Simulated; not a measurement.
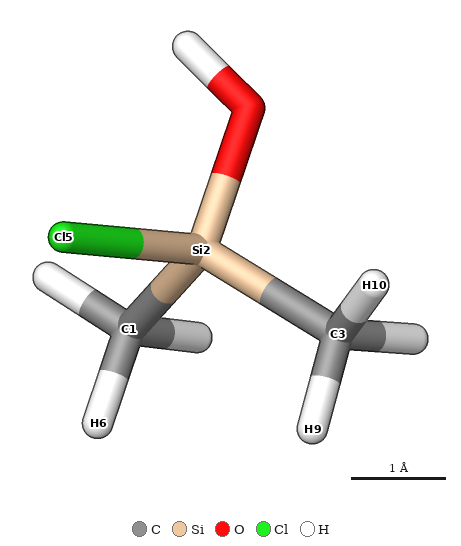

The starting structure (stick view, seen at a tilt; atoms are numbered from 1 in the order of the input).

**Run report: C$_{2}$H$_{7}$ClOSi, molecular dynamics (part 1 of 2)**

The run: molecular dynamics of C$_{2}$H$_{7}$ClOSi. Method and program: RKS BLYP/6-31G*.

The geometry comes from this level: PBE0-D4/def2-TZVP. Figures and captions count atoms from 1; the log counts them from 0 in places.

### Output
```
Functional definition: BLYP
  name "BLYP"
  cite "Becke, Phys. Rev. A 38, 3098 (1988) doi:10.1103/PhysRevA.38.3098"
  cite "Lee, Yang & Parr, Phys. Rev. B 37, 785 (1988) doi:10.1103/PhysRevB.37.785"
  parameter beta = 0.0042
  parameter a = 0.04918
  parameter b = 0.132
  parameter c = 0.2533
  parameter d = 0.349
  exchange = b88_x(beta = beta)
  correlation = lyp_c(a = a, b = b, c = c, d = d)
1214 factors; their error is unknown
mean field evaluation 1: about -24619.3705 eV, gradient 8.8e1 eV
mean field evaluation 2: about -24588.7216 eV, gradient 1.4e2 eV
mean field evaluation 4: about -24635.5313 eV, gradient 7.3e0 eV
mean field evaluation 8: about -24635.6451 eV, gradient 1.5e-1 eV
mean field evaluation 16: about -24635.5654 eV, gradient 3.5e-4 eV
mean field -24635.56538898 eV, -905.3403294591 hartree, gradient 6.7e-5 eV, S^2 0.000000; 0 other end points of the search recorded, 0 dependent functions left out
the calculation of the forces begins
reference -24635.56570169 eV, -905.3403409511 hartree; 29, 29 occupied and 68, 68 virtual orbitals, 1214 factors
md step     0: t =     0.00 fs  T =  1500.0 K  F+E_penalty+E_count = -24635.56538898 eV  E_kin = 1.938900 eV  conserved = -24633.62648900 eV  (27 SCF iters)
these checks for a lower state are left out or cut short: starts, cluster_reference, orbital_swaps, neighbouring_geometries, increment
1214 factors; their error is unknown
mean field -24635.46527991 eV, -905.3366505187 hartree, gradient 2.5e-5 eV, S^2 0.000000; 0 other end points of the search recorded, 0 dependent functions left out
the calculation of the forces begins
reference -24635.46559504 eV, -905.3366620993 hartree; 29, 29 occupied and 68, 68 virtual orbitals, 1214 factors
md step     1: t =     1.00 fs  T =  1430.6 K  F+E_penalty+E_count = -24635.46527991 eV  E_kin = 1.849189 eV  conserved = -24633.61609140 eV  (28 SCF iters)
[... from here on the SCF iterations and repeated set-up lines of each step are left out, up to the last step ...]
md step     2: t =     2.00 fs  T =  1204.5 K  F+E_penalty+E_count = -24635.15565270 eV  E_kin = 1.556944 eV  conserved = -24633.59870820 eV  (30 SCF iters)
md step     3: t =     3.00 fs  T =  1006.0 K  F+E_penalty+E_count = -24634.89195333 eV  E_kin = 1.300301 eV  conserved = -24633.59165245 eV  (30 SCF iters)
md step     4: t =     4.00 fs  T =   926.3 K  F+E_penalty+E_count = -24634.79162408 eV  E_kin = 1.197302 eV  conserved = -24633.59432196 eV  (31 SCF iters)
md step     5: t =     5.00 fs  T =   937.0 K  F+E_penalty+E_count = -24634.81464739 eV  E_kin = 1.211188 eV  conserved = -24633.60345902 eV  (30 SCF iters)
md step     6: t =     6.00 fs  T =   934.9 K  F+E_penalty+E_count = -24634.82069969 eV  E_kin = 1.208388 eV  conserved = -24633.61231126 eV  (30 SCF iters)
md step     7: t =     7.00 fs  T =   843.3 K  F+E_penalty+E_count = -24634.69605570 eV  E_kin = 1.090092 eV  conserved = -24633.60596324 eV  (29 SCF iters)
md step     8: t =     8.00 fs  T =   743.5 K  F+E_penalty+E_count = -24634.55152159 eV  E_kin = 0.961001 eV  conserved = -24633.59052041 eV  (30 SCF iters)
md step     9: t =     9.00 fs  T =   784.9 K  F+E_penalty+E_count = -24634.60764732 eV  E_kin = 1.014501 eV  conserved = -24633.59314679 eV  (30 SCF iters)
md step    10: t =    10.00 fs  T =   938.1 K  F+E_penalty+E_count = -24634.82430786 eV  E_kin = 1.212650 eV  conserved = -24633.61165789 eV  (29 SCF iters)
md step    11: t =    11.00 fs  T =  1020.0 K  F+E_penalty+E_count = -24634.93625788 eV  E_kin = 1.318512 eV  conserved = -24633.61774538 eV  (30 SCF iters)
md step    12: t =    12.00 fs  T =   955.0 K  F+E_penalty+E_count = -24634.84090452 eV  E_kin = 1.234452 eV  conserved = -24633.60645236 eV  (30 SCF iters)
md step    13: t =    13.00 fs  T =   840.2 K  F+E_penalty+E_count = -24634.68322447 eV  E_kin = 1.086025 eV  conserved = -24633.59719925 eV  (31 SCF iters)
md step    14: t =    14.00 fs  T =   772.9 K  F+E_penalty+E_count = -24634.59736784 eV  E_kin = 0.999010 eV  conserved = -24633.59835813 eV  (30 SCF iters)
md step    15: t =    15.00 fs  T =   751.6 K  F+E_penalty+E_count = -24634.57422729 eV  E_kin = 0.971488 eV  conserved = -24633.60273943 eV  (31 SCF iters)
md step    16: t =    16.00 fs  T =   740.6 K  F+E_penalty+E_count = -24634.55834382 eV  E_kin = 0.957247 eV  conserved = -24633.60109717 eV  (31 SCF iters)
md step    17: t =    17.00 fs  T =   750.4 K  F+E_penalty+E_count = -24634.57095953 eV  E_kin = 0.969945 eV  conserved = -24633.60101442 eV  (31 SCF iters)
md step    18: t =    18.00 fs  T =   771.8 K  F+E_penalty+E_count = -24634.60684005 eV  E_kin = 0.997570 eV  conserved = -24633.60926962 eV  (29 SCF iters)
md step    19: t =    19.00 fs  T =   754.8 K  F+E_penalty+E_count = -24634.57855222 eV  E_kin = 0.975626 eV  conserved = -24633.60292579 eV  (31 SCF iters)
md step    20: t =    20.00 fs  T =   758.4 K  F+E_penalty+E_count = -24634.57478030 eV  E_kin = 0.980253 eV  conserved = -24633.59452689 eV  (31 SCF iters)
md step    21: t =    21.00 fs  T =   854.8 K  F+E_penalty+E_count = -24634.70761087 eV  E_kin = 1.104855 eV  conserved = -24633.60275539 eV  (31 SCF iters)
md step    22: t =    22.00 fs  T =   969.4 K  F+E_penalty+E_count = -24634.86634277 eV  E_kin = 1.253090 eV  conserved = -24633.61325321 eV  (31 SCF iters)
md step    23: t =    23.00 fs  T =   989.8 K  F+E_penalty+E_count = -24634.89275523 eV  E_kin = 1.279397 eV  conserved = -24633.61335837 eV  (31 SCF iters)
md step    24: t =    24.00 fs  T =   895.2 K  F+E_penalty+E_count = -24634.76628387 eV  E_kin = 1.157155 eV  conserved = -24633.60912913 eV  (31 SCF iters)
md step    25: t =    25.00 fs  T =   734.5 K  F+E_penalty+E_count = -24634.55111682 eV  E_kin = 0.949400 eV  conserved = -24633.60171706 eV  (30 SCF iters)
md step    26: t =    26.00 fs  T =   601.9 K  F+E_penalty+E_count = -24634.37130328 eV  E_kin = 0.778003 eV  conserved = -24633.59330073 eV  (31 SCF iters)
md step    27: t =    27.00 fs  T =   567.4 K  F+E_penalty+E_count = -24634.33458351 eV  E_kin = 0.733377 eV  conserved = -24633.60120624 eV  (31 SCF iters)
md step    28: t =    28.00 fs  T =   563.1 K  F+E_penalty+E_count = -24634.33686638 eV  E_kin = 0.727899 eV  conserved = -24633.60896774 eV  (30 SCF iters)
md step    29: t =    29.00 fs  T =   505.6 K  F+E_penalty+E_count = -24634.26104723 eV  E_kin = 0.653515 eV  conserved = -24633.60753216 eV  (30 SCF iters)
these checks for a lower state are left out or cut short: starts, cluster_reference, orbital_swaps, neighbouring_geometries, increment
1214 factors; their error is unknown
mean field -24634.13745523 eV, -905.2878538618 hartree, gradient 1.2e-5 eV, S^2 0.000000; 0 other end points of the search recorded, 0 dependent functions left out
the calculation of the forces begins
reference -24634.13777785 eV, -905.2878657177 hartree; 29, 29 occupied and 68, 68 virtual orbitals, 1214 factors
1214 factors; their error is unknown
mean field evaluation 256: about -24634.2205 eV, gradient 8.0e-1 eV
mean field -24634.13745523 eV, -905.2878538618 hartree, gradient 1.3e-5 eV, S^2 0.000000; 1 other end points of the search recorded, 0 dependent functions left out
the calculation of the forces begins
reference -24634.13777785 eV, -905.2878657177 hartree; 29, 29 occupied and 68, 68 virtual orbitals, 1214 factors
md step    30: t =    30.00 fs  T =   417.4 K  F+E_penalty+E_count = -24634.13745523 eV  E_kin = 0.539469 eV  conserved = -24633.59798618 eV  (29 SCF iters)
```

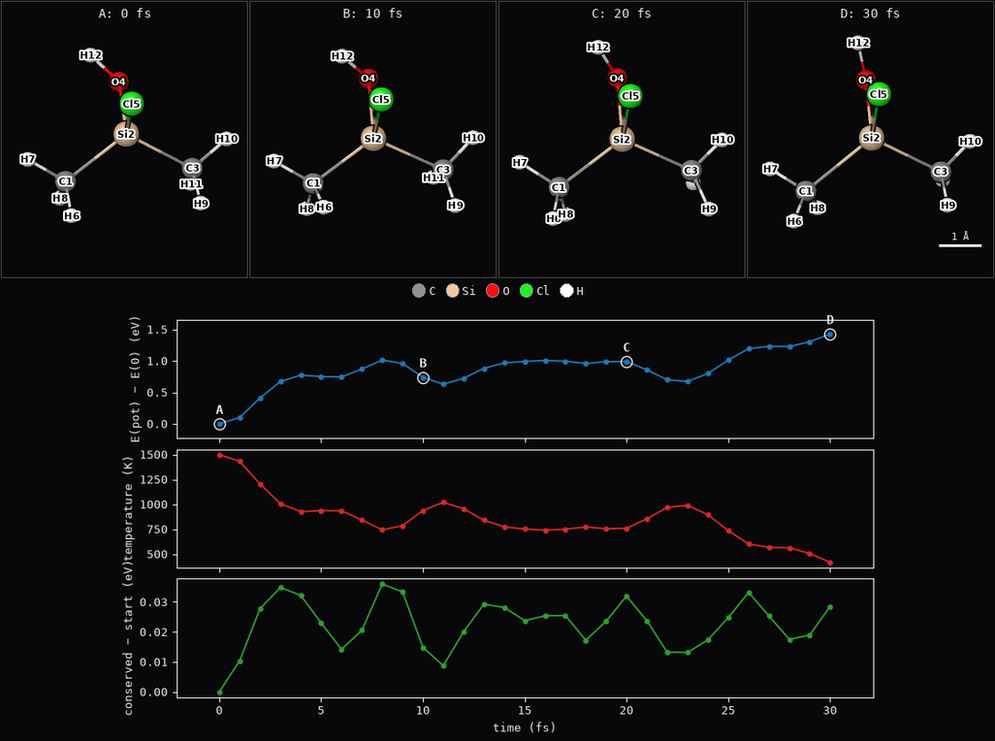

Frames of the molecular dynamics (ball-and-stick, seen on its broad side) above the curves, on which the letters mark them. The trajectory kept here has 31 frames over 30 fs. The temperature starts at 1500 K, ranges from 417 to 1500 K and averages 727 K over the second half. The potential energy ends 1.428 eV above its first value. The conserved quantity stays within 0.036 eV. After an unweighted best fit of the last frame on the first, the root-mean-square displacement is 0.39 Å, and H7 has moved furthest (0.73 Å).

```
Total energy: -24634.13777785 eV, -905.2878657177 hartree
Atom 0 at    -1.821916     0.256184     0.182606 Å, force     0.949114     1.600034    -1.656961 eV/Å
Atom 1 at     0.175378     0.146231    -0.259423 Å, force    -0.599435     1.954239     1.003432 eV/Å
Atom 2 at     1.160562    -0.887457     1.047048 Å, force    -1.418041     2.659494    -0.053774 eV/Å
Atom 3 at     0.530007    -0.447705    -1.722860 Å, force     0.686113    -0.076586    -3.241499 eV/Å
Atom 4 at     1.223049     2.204291    -0.692802 Å, force    -0.814306    -1.097164     0.825442 eV/Å
Atom 5 at    -2.232626     1.086980     0.882087 Å, force     0.656406    -1.506136    -1.074791 eV/Å
Atom 6 at    -2.431803     0.063657    -0.750829 Å, force     0.437192     1.501306     0.148262 eV/Å
Atom 7 at    -1.944103    -0.741176     0.468645 Å, force    -0.216971    -1.920499     2.186758 eV/Å
Atom 8 at     1.086768    -0.271582     1.987184 Å, force    -0.268507    -1.219457    -0.092902 eV/Å
Atom 9 at     2.155952    -0.747079     0.737625 Å, force     1.849418    -0.087084    -0.593648 eV/Å
Atom 10 at     0.900561    -1.931282     1.010251 Å, force    -0.371757    -0.633970     0.586584 eV/Å
Atom 11 at     0.861040     0.158661    -2.495669 Å, force    -0.889226    -1.174176     1.963097 eV/Å
Dipole moment:    -0.281136    -0.483177     0.114339 e Å
```

### Trajectory as extended XYZ (Å, eV, eV/Å), 31 frames, from step=0 to step=30
```
12
Properties=species:S:1:pos:R:3:forces:R:3 step=0 time_fs=0.0 energy=-24635.56539 temperature=1500.0
C    -1.5409    0.4393    0.0640   -0.1393   0.0364   0.0504
Si    0.2560    0.1998   -0.3339   -0.2021   0.0587   0.4326
C     1.1958   -0.7080    0.9735    0.0722  -0.0706   0.0938
O     0.4753   -0.6324   -1.7316    0.4577  -1.0294  -0.1902
Cl    1.0703    2.0958   -0.5585    0.3499   0.8110  -0.0611
H    -1.6600    0.9991    0.9945   -0.0976   0.1738   0.2957
H    -2.0484    0.9951   -0.7280   -0.2114   0.1693  -0.2216
H    -2.0369   -0.5284    0.1766   -0.1894  -0.2849   0.0448
H     1.1180   -0.1957    1.9347    0.0022   0.1231   0.3275
H     2.2513   -0.7789    0.7044    0.3335  -0.0472  -0.0449
H     0.8014   -1.7211    1.0884   -0.0922  -0.3249   0.0689
H     0.1953   -0.2202   -2.5498   -0.2835   0.3848  -0.7960
12
Properties=species:S:1:pos:R:3:forces:R:3 step=1 time_fs=1.0 energy=-24635.46528 temperature=1430.6
C    -1.5457    0.4287    0.0661   -0.5460  -1.6106  -0.2591
Si    0.2449    0.1985   -0.3249    0.2338  -0.0718  -0.0222
C     1.1968   -0.7101    0.9825    0.5709  -1.0932  -0.7240
O     0.4812   -0.6303   -1.7346   -0.1350  -0.0254  -1.5926
Cl    1.0779    2.1013   -0.5644    0.1874   0.6281   0.0035
H    -1.5957    1.0134    0.9632   -0.4657   0.4281   0.9570
H    -2.0646    0.9465   -0.7238   -0.3487   0.6006  -0.5728
H    -2.0924   -0.5669    0.1667    0.6069   0.8837   0.2372
H     1.1308   -0.1896    1.9313   -0.0588   0.0113   0.6181
H     2.2852   -0.7799    0.6854   -0.8201  -0.0439   0.2665
H     0.7607   -1.7563    1.0365    0.4922   0.8037   0.2590
H     0.1921   -0.1567   -2.5678    0.2832  -0.5106   0.8295
12
Properties=species:S:1:pos:R:3:forces:R:3 step=2 time_fs=2.0 energy=-24635.15565 temperature=1204.5
C    -1.5510    0.4168    0.0681   -0.9388  -2.3570  -0.3781
Si    0.2338    0.1972   -0.3158    0.6790  -0.2208  -0.4749
C     1.1983   -0.7130    0.9909    0.7785  -1.6410  -1.3407
O     0.4870   -0.6281   -1.7386   -0.5063   0.7512  -2.2619
Cl    1.0855    2.1070   -0.5703    0.0316   0.4508   0.0655
H    -1.5359    1.0317    0.9411   -0.7546   0.4563   1.1645
H    -2.0841    0.9036   -0.7251   -0.3468   0.8468  -0.6896
H    -2.1421   -0.5969    0.1590    1.1628   1.5526   0.4522
H     1.1430   -0.1833    1.9338   -0.1015  -0.1603   0.7137
H     2.3112   -0.7813    0.6689   -1.5534  -0.0485   0.4885
H     0.7248   -1.7839    0.9871    0.9324   1.5341   0.5236
H     0.1916   -0.0981   -2.5778    0.6171  -1.1642   1.7373
12
Properties=species:S:1:pos:R:3:forces:R:3 step=3 time_fs=3.0 energy=-24634.89195 temperature=1006.0
C    -1.5570    0.4029    0.0698   -1.2876  -2.1613  -0.2870
Si    0.2230    0.1958   -0.3069    1.1191  -0.3706  -0.8872
C     1.2004   -0.7172    0.9982    0.7345  -1.6864  -1.6308
O     0.4926   -0.6256   -1.7440   -0.6696   1.2075  -2.2396
Cl    1.0932    2.1127   -0.5762   -0.1162   0.2787   0.1214
H    -1.4832    1.0544    0.9302   -1.0192   0.1606   0.8546
H    -2.1069    0.8688   -0.7331   -0.1530   0.8873  -0.5076
H    -2.1807   -0.6120    0.1558    1.4649   1.7841   0.6504
H     1.1542   -0.1787    1.9432   -0.1314  -0.3986   0.5827
H     2.3224   -0.7831    0.6571   -1.8558  -0.0608   0.5982
H     0.6977   -1.7967    0.9427    1.1875   1.8381   0.7893
H     0.1971   -0.0506   -2.5712    0.7268  -1.4785   1.9557
12
Properties=species:S:1:pos:R:3:forces:R:3 step=4 time_fs=4.0 energy=-24634.79162 temperature=926.3
C    -1.5641    0.3874    0.0712   -1.5036  -1.3227  -0.1521
Si    0.2126    0.1943   -0.2984    1.5322  -0.4994  -1.2301
C     1.2031   -0.7228    1.0042    0.4784  -1.3387  -1.6080
O     0.4977   -0.6223   -1.7507   -0.6606   1.3132  -1.6548
Cl    1.1008    2.1186   -0.5821   -0.2550   0.1127   0.1691
H    -1.4404    1.0786    0.9274   -1.2846  -0.3186   0.2987
H    -2.1313    0.8425   -0.7459    0.1717   0.7891  -0.1294
H    -2.2052   -0.6101    0.1587    1.5271   1.6596   0.8147
H     1.1642   -0.1778    1.9581   -0.1570  -0.6601   0.2963
H     2.3158   -0.7856    0.6511   -1.7583  -0.0786   0.5885
H     0.6820   -1.7920    0.9059    1.2613   1.7714   1.0071
H     0.2095   -0.0173   -2.5459    0.6485  -1.4278   1.6000
12
Properties=species:S:1:pos:R:3:forces:R:3 step=5 time_fs=5.0 energy=-24634.81465 temperature=937.0
C    -1.5723    0.3707    0.0726   -1.4675  -0.1448  -0.1088
Si    0.2027    0.1926   -0.2902    1.8970  -0.5917  -1.4904
C     1.2061   -0.7294    1.0089    0.0144  -0.6892  -1.3385
O     0.5024   -0.6182   -1.7584   -0.4699   0.9620  -0.5274
Cl    1.1083    2.1244   -0.5879   -0.3848  -0.0464   0.2088
H    -1.4099    1.0998    0.9275   -1.5093  -0.7675  -0.2040
H    -2.1539    0.8238   -0.7599    0.5047   0.6363   0.2722
H    -2.2152   -0.5923    0.1694    1.3237   1.1821   0.9489
H     1.1727   -0.1832    1.9759   -0.1815  -0.8763  -0.0262
H     2.2924   -0.7888    0.6507   -1.2473  -0.0999   0.4426
H     0.6784   -1.7703    0.8787    1.1420   1.3499   1.1448
H     0.2281    0.0024   -2.5053    0.3785  -0.9145   0.6781
12
Properties=species:S:1:pos:R:3:forces:R:3 step=6 time_fs=6.0 energy=-24634.82070 temperature=934.9
C    -1.5818    0.3540    0.0738   -1.0648   1.2563  -0.1869
Si    0.1934    0.1908   -0.2826    2.1974  -0.6434  -1.6717
C     1.2092   -0.7366    1.0125   -0.6466   0.2457  -0.8694
O     0.5068   -0.6135   -1.7664   -0.1005   0.0627   1.0744
Cl    1.1157    2.1303   -0.5936   -0.5058  -0.1982   0.2424
H    -1.3937    1.1136    0.9257   -1.6438  -1.0587  -0.5161
H    -2.1718    0.8112   -0.7713    0.7446   0.4775   0.5711
H    -2.2124   -0.5632    0.1892    0.7953   0.2986   1.0745
H     1.1795   -0.1970    1.9934   -0.2009  -0.9908  -0.2803
H     2.2570   -0.7929    0.6545   -0.2939  -0.1224   0.1404
H     0.6858   -1.7357    0.8624    0.7894   0.5328   1.1700
H     0.2503    0.0133   -2.4582   -0.0704   0.1399  -0.7484
12
Properties=species:S:1:pos:R:3:forces:R:3 step=7 time_fs=7.0 energy=-24634.69606 temperature=843.3
C    -1.5921    0.3382    0.0749   -0.2952   2.7813  -0.3795
Si    0.1849    0.1886   -0.2755    2.4251  -0.6616  -1.7908
C     1.2118   -0.7437    1.0155   -1.3698   1.4545  -0.2675
O     0.5112   -0.6088   -1.7738    0.2646  -1.0219   2.5991
Cl    1.1230    2.1361   -0.5993   -0.6169  -0.3402   0.2737
H    -1.3934    1.1173    0.9189   -1.6633  -1.1481  -0.6165
H    -2.1825    0.8031   -0.7773    0.8402   0.3274   0.7166
H    -2.2020   -0.5312    0.2193   -0.0380  -0.9388   1.2215
H     1.1843   -0.2203    2.0083   -0.2068  -0.9739  -0.3985
H     2.2188   -0.7983    0.6596    0.9851  -0.1422  -0.2887
H     0.7006   -1.6961    0.8574    0.1801  -0.6926   1.0563
H     0.2719    0.0255   -2.4182   -0.5051   1.3563  -2.1258
12
Properties=species:S:1:pos:R:3:forces:R:3 step=8 time_fs=8.0 energy=-24634.55152 temperature=743.5
C    -1.6026    0.3247    0.0757    0.5058   3.9467  -0.6286
Si    0.1772    0.1863   -0.2690    2.5834  -0.6598  -1.8708
C     1.2132   -0.7495    1.0182   -1.8040   2.6885   0.2349
O     0.5157   -0.6047   -1.7796    0.2532  -1.2372   3.0013
Cl    1.1301    2.1418   -0.6049   -0.7148  -0.4666   0.3071
H    -1.4089    1.1100    0.9062   -1.5613  -1.0152  -0.5101
H    -2.1851    0.7981   -0.7764    0.7743   0.1926   0.6978
H    -2.1921   -0.5082    0.2611   -0.8440  -2.0648   1.3554
H     1.1872   -0.2530    2.0193   -0.1917  -0.8202  -0.3439
H     2.1900   -0.8049    0.6620    2.1007  -0.1490  -0.6769
H     0.7173   -1.6630    0.8625   -0.5538  -2.0809   0.8314
H     0.2886    0.0507   -2.3986   -0.5478   1.6659  -2.3977
12
Properties=species:S:1:pos:R:3:forces:R:3 step=9 time_fs=9.0 energy=-24634.60765 temperature=784.9
C    -1.6127    0.3144    0.0759    0.7322   3.8998  -0.7136
Si    0.1704    0.1838   -0.2632    2.6852  -0.6482  -1.9270
C     1.2133   -0.7532    1.0211   -1.6455   3.2528   0.2347
O     0.5204   -0.6014   -1.7836   -0.1724  -0.1863   2.1282
Cl    1.1371    2.1474   -0.6105   -0.7959  -0.5736   0.3439
H    -1.4394    1.0930    0.8886   -1.3433  -0.6405  -0.1906
H    -2.1804    0.7950   -0.7688    0.5453   0.0910   0.5071
H    -2.1901   -0.5049    0.3159   -1.0226  -2.2643   1.2603
H     1.1882   -0.2935    2.0270   -0.1529  -0.5462  -0.1102
H     2.1814   -0.8131    0.6579    2.3414  -0.1239  -0.7552
H     0.7286   -1.6498    0.8755   -1.0076  -2.9291   0.6198
H     0.3001    0.0919   -2.4019   -0.1638   0.6685  -1.3976
12
Properties=species:S:1:pos:R:3:forces:R:3 step=10 time_fs=10.0 energy=-24634.82431 temperature=938.1
C    -1.6223    0.3072    0.0756    0.2670   2.4438  -0.4082
Si    0.1646    0.1810   -0.2581    2.7384  -0.6276  -1.9567
C     1.2120   -0.7543    1.0242   -1.0925   2.5281  -0.4039
O     0.5250   -0.5982   -1.7864   -0.6340   1.1914   0.9887
Cl    1.1438    2.1529   -0.6159   -0.8597  -0.6636   0.3820
H    -1.4828    1.0699    0.8692   -1.0405  -0.0421   0.3303
H    -2.1704    0.7928   -0.7564    0.1713   0.0448   0.1435
H    -2.1980   -0.5234    0.3827   -0.4420  -1.3538   0.7207
H     1.1878   -0.3392    2.0337   -0.0936  -0.2035   0.2459
H     2.1952   -0.8224    0.6466    1.5393  -0.0576  -0.4362
H     0.7302   -1.6647    0.8945   -0.8150  -2.5741   0.5232
H     0.3100    0.1395   -2.4186    0.2612  -0.6857  -0.1293
```

Run time: the run behind this (12 atoms in its input) took 31 s of wall time on 4 threads of Arm Neoverse V2. The command was `dft run in.yaml --threads 4 --pin off --events-out ev --progress --plain --max-ram 10444MiB`. The host was shared, so the time is rough. The program was a development build.
